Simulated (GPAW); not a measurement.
# How BaZrO3 absorbs and reflects light, part 2 of 2

Aim: the dielectric function of BaZrO3, and the optical constants that follow from it.

GPAW 26.7.0; DFT, PBE, plane-wave PAW (GPAW data sets), scalar-relativistic, RPA, optical limit.

So far. Step 2 (Ground state): There is a gap, 3.31 eV on this mesh (points off the mesh can give less), so no carriers' term is needed.

## 4. Dielectric function, RPA

Transitions between filled and empty bands, summed over the zone, give the optical response, so mesh, band count and broadening shape it.

The induced potential is part of this response.

This step: DFT, PBE, plane-wave PAW (GPAW data sets), scalar-relativistic, RPA, optical limit (GPAW 26.7.0).

Input file df.py:

```python
from gpaw.response.df import DielectricFunction

df = DielectricFunction('full.gpw', frequencies={'type': 'nonlinear', 'domega0': 0.03, 'omega2': 8},
                        ecut=50,
                        eta=0.15,
                        nbands=55,
                        txt='df.txt')
for direction in ['x']:
    df.get_dielectric_function(xc='RPA', direction=direction, filename=f'df_{direction}.csv')
```

Command:

```console
$ OMP_NUM_THREADS=1 python df.py
```

Numbers of over 12 decimals in the logs are rounded to 6 here.

The program printed:

```text
Using integrator: PointIntegrator
NonLinearFrequencyDescriptor(from 0.000 to 77.986 eV, 517 points)
Nonperiodic BCs:  [False False False]
Using integrator: PointIntegrator
NonLinearFrequencyDescriptor(from 0.000 to 77.986 eV, 517 points)
Nonperiodic BCs:  [False False False]

Calculating chi0 body with:
    Ground state adapter containing:
    Number of spins: 1
    Number of kpoints: 343
    Number of irreducible kpoints: 20
    Number of completely occupied states: 20
    Number of partially occupied states: 20

    Linear response parametrization:
    q_c: [0.0, 0.0, 0.0]
    Number of frequency points: 517
    Planewave cutoff: 50.0
    Number of bands: 55
    Number of planewaves: 57
    Broadening (eta): 0.15

Integrating chi0 body.

Symmetries of q_c:
    Direct symmetries (Uq -> q): 48
    Indirect symmetries (TUq -> q): 0
In total 48 allowed symmetries.

20 groups of equivalent kpoints. 94.169096% reduction.

Integral kind: spectral function

Calculating chi0 optical extensions with:
    Ground state adapter containing:
    Number of spins: 1
    Number of kpoints: 343
    Number of irreducible kpoints: 20
    Number of completely occupied states: 20
    Number of partially occupied states: 20

    Linear response parametrization:
    Number of frequency points: 517
    Planewave cutoff: 50.0
    Number of bands: 55
    Number of planewaves: 57
    Broadening (eta): 0.15
Integrating chi0 head and wings.

Symmetries of q_c:
    Direct symmetries (Uq -> q): 48
    Indirect symmetries (TUq -> q): 0
In total 48 allowed symmetries.

20 groups of equivalent kpoints. 94.169096% reduction.

Integral kind: spectral function wings
```

The job ended after 13 s (1 thread of Arm Neoverse V1, shared host; peak memory 0.35 GiB).

Numbers from this step:

```
electronic dielectric constant ε∞, mean over x, y and z (by symmetry where fewer were run) : 4.595
main peak of Im epsilon, first axis                                                        : 6.223 eV
```

The Im ε, E ∥ x has structure finer than the step of the table below, so its rows give means over 0.5 eV, whole bins alone (the curve runs from 0 to 14.0 eV). Peaks (eV: height): 6.23: 7.41, 7.85: 6.18, 9.35: 5.89.

Values under the direct gap are tails of Lorentzian lines. Im ε, E ∥ x against photon energy; means over each step:

```csv
photon energy (eV),"Im ε, E ∥ x"
0.5,0.0103
1.0,0.0215
1.5,0.0350
2.0,0.0529
2.5,0.0804
3.0,0.140
3.5,0.365
4.0,0.801
4.5,1.90
5.0,3.27
5.5,3.84
6.0,6.21
6.5,6.38
7.0,3.83
7.5,4.29
8.0,5.73
8.5,4.08
9.0,4.59
9.5,5.50
10.0,4.75
10.5,3.83
11.0,2.20
11.5,1.60
12.0,1.03
12.5,0.849
13.0,0.965
13.5,1.58
```

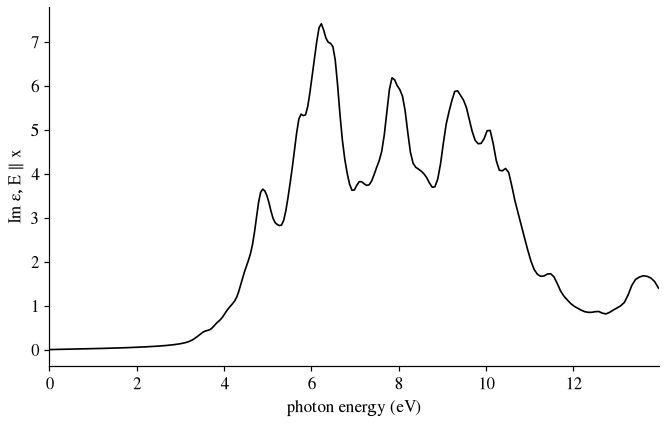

Im ε, E ∥ x, plotted against photon energy.

The Re ε, E ∥ x by photon energy:

| photon energy (eV) | Re ε, E ∥ x |
| --- | --- |
| 0 | 4.59 |
| 1 | 4.66 |
| 2 | 4.90 |
| 3 | 5.45 |
| 4 | 6.57 |
| 5 | 6.12 |
| 6 | 6.39 |
| 7 | 2.72 |
| 8 | 1.96 |
| 9 | 2.78 |
| 10 | -0.0847 |
| 11 | -1.54 |
| 12 | -0.339 |
| 13 | 0.839 |

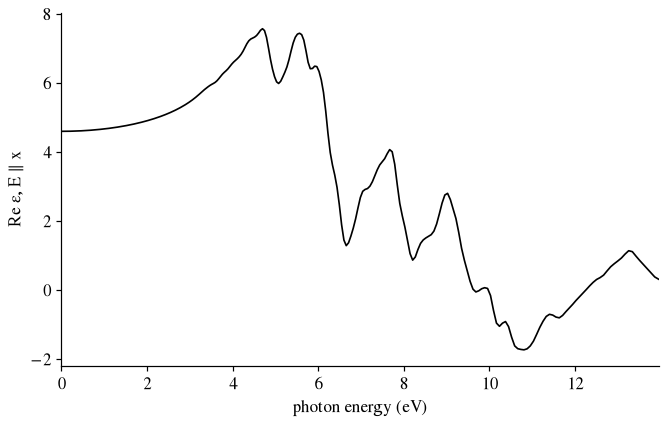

Re ε, E ∥ x against photon energy.

The loss function −Im 1/ε at q → 0, E ∥ x has structure finer than the step of the table below, so its rows give means over 1 eV, whole bins alone (the curve runs from 0 to 14.0 eV). Peaks (eV: height): 12.3: 1.16.

Values under the direct gap are tails of Lorentzian lines. Loss function −Im 1/ε at q → 0, E ∥ x against energy loss; means over each step:

```csv
energy loss (eV),"loss function −Im 1/ε at q → 0, E ∥ x"
1,9.9e-4
2,0.00222
3,0.00526
4,0.0188
5,0.0543
6,0.0852
7,0.168
8,0.163
9,0.182
10,0.209
11,0.344
12,0.858
13,0.655
```

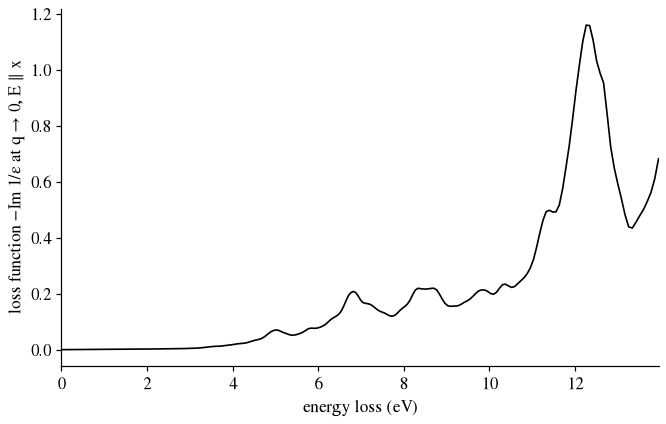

Loss function −Im 1/ε at q → 0, E ∥ x against energy loss.

The reflectivity at normal incidence, E ∥ x has structure finer than the step of the table below, so its rows give means over 0.5 eV, whole bins alone (the curve runs from 0 to 14.0 eV). Peaks (eV: height): 6.23: 30.7, 8.09: 28.8, 10.95: 42.5.

The reflectivity at normal incidence, E ∥ x by photon energy; means over each step:

```
photon energy (eV)  reflectivity at normal incidence, E ∥ x (%)
               0.5                                         13.3
               1.0                                         13.5
               1.5                                         13.8
               2.0                                         14.3
               2.5                                         15.0
               3.0                                         16.1
               3.5                                         17.6
               4.0                                         19.4
               4.5                                         22.2
               5.0                                         22.3
               5.5                                         24.5
               6.0                                         28.3
               6.5                                         29.2
               7.0                                         19.6
               7.5                                         21.2
               8.0                                         27.8
               8.5                                         22.2
               9.0                                         22.6
               9.5                                         30.5
              10.0                                         32.0
              10.5                                         37.1
              11.0                                         40.6
              11.5                                         32.4
              12.0                                         26.0
              12.5                                         11.0
              13.0                                         5.25
              13.5                                         9.81
```

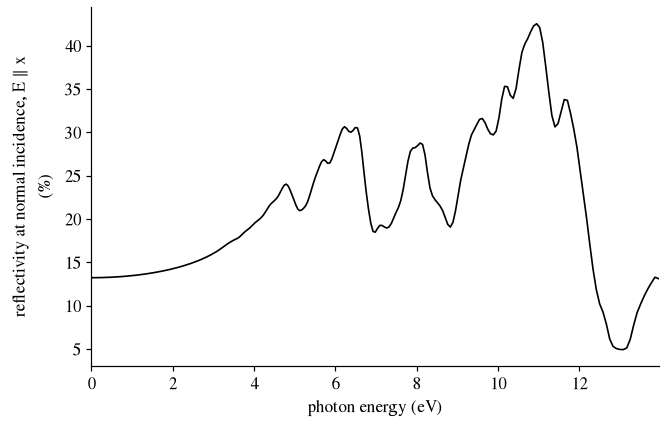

Reflectivity at normal incidence, E ∥ x against photon energy.

The Im ε, E ∥ x has structure finer than the step of the table below, so its rows give means over 1 eV, whole bins alone (the curve runs from 0 to 14.0 eV). Peaks (eV: height): without local fields 4.9: 4.03, 6.2: 7.09, 7.8: 6.36, 9.3: 6.28, 13.5: 1.77; with local fields 6.2: 7.41, 7.8: 6.18, 9.3: 5.89.

Values under the direct gap are tails of Lorentzian lines. The Im ε, E ∥ x by photon energy; means over each step:

```
photon energy (eV)  without local fields  with local fields
                 1                0.0230             0.0218
                 2                0.0575             0.0540
                 3                 0.181              0.165
                 4                  1.01              0.877
                 5                  3.32               2.99
                 6                  5.98               6.02
                 7                  3.93               4.31
                 8                  5.29               5.10
                 9                  5.08               4.72
                10                  4.81               4.70
                11                  2.42               2.42
                12                  1.12               1.10
                13                  1.12               1.07
```

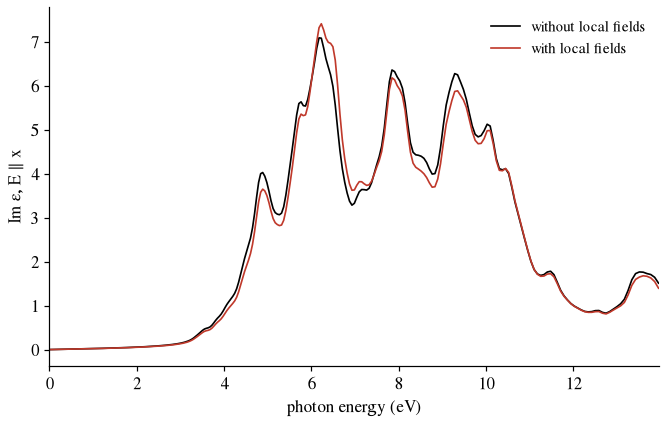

Im ε, E ∥ x, plotted against photon energy.

From ε follow the optical constants at some laser and lamp lines:

| wavelength (nm) | n | k | R (%) | 1/α |
| --- | --- | --- | --- | --- |
| 1550 | 2.15 | 0.004 | 13.4 | 32 µm |
| 633 | 2.21 | 0.011 | 14.2 | 4.4 µm |
| 532 | 2.24 | 0.015 | 14.7 | 2.8 µm |
| 450 | 2.29 | 0.022 | 15.4 | 1.6 µm |
| 365 | 2.42 | 0.063 | 17.3 | 464 nm |
| 308 | 2.57 | 0.161 | 19.6 | 152 nm |
| 193 | 2.31 | 1.507 | 30.2 | 10 nm |

Below the direct gap, k and the depth come from the tails of the Lorentzian lines, not from transitions.

Rows near the edge hang on the gap, which this functional as a rule makes too small, and phonon-assisted absorption is left out.

## 5. Outcome

| Item | Value |
| --- | --- |
| electronic dielectric constant ε∞, mean over x, y and z (by symmetry where fewer were run) (RPA) | 4.59 |
| main peak of Im epsilon, first axis | 6.22 eV |

What this shows: At this level (PBE, RPA) BaZrO3 has ε∞ = 4.59 and n = 2.15 at 1550 nm, and Im ε peaks at 6.2 eV. On the mesh the gap is 3.26 eV and the least direct gap 3.40 eV, so on this mesh the band edges lie at different points. Local fields change the static value along x from 4.81 to 4.59 (-5 %). Distinct maxima of Im ε, read by a parabola through the highest points, lie at 6.22 eV (7.4), 7.87 eV (6.2), 9.33 eV (5.9) and 10.06 eV (5.0). Excitons and phonon-assisted transitions are missing; PBE gaps are as a rule too small, which pulls the onset down and ε∞ up. Spin-orbit coupling is left out although heavy atoms are present. The sum runs over mesh points, so small or evenly spaced maxima can still be ripples of the mesh. In this version of GPAW the matrix elements of the optical limit are incomplete, which can lower ε − 1 by up to a tenth where first-row anions or d states rule, and shift it by more in d metals.

[Machine, clock and banner lines and Python warnings are left out of the logs.]

[Logs are printed without paths, hosts, clocks, repeated set-up lines and the standing remarks that a program may print on its own settings, such as how far it seeks lower states.]

[Hosts, paths, dates, database ids (printed as entryN), source tags and the programs' standing remarks are cut or masked in the printed files.]
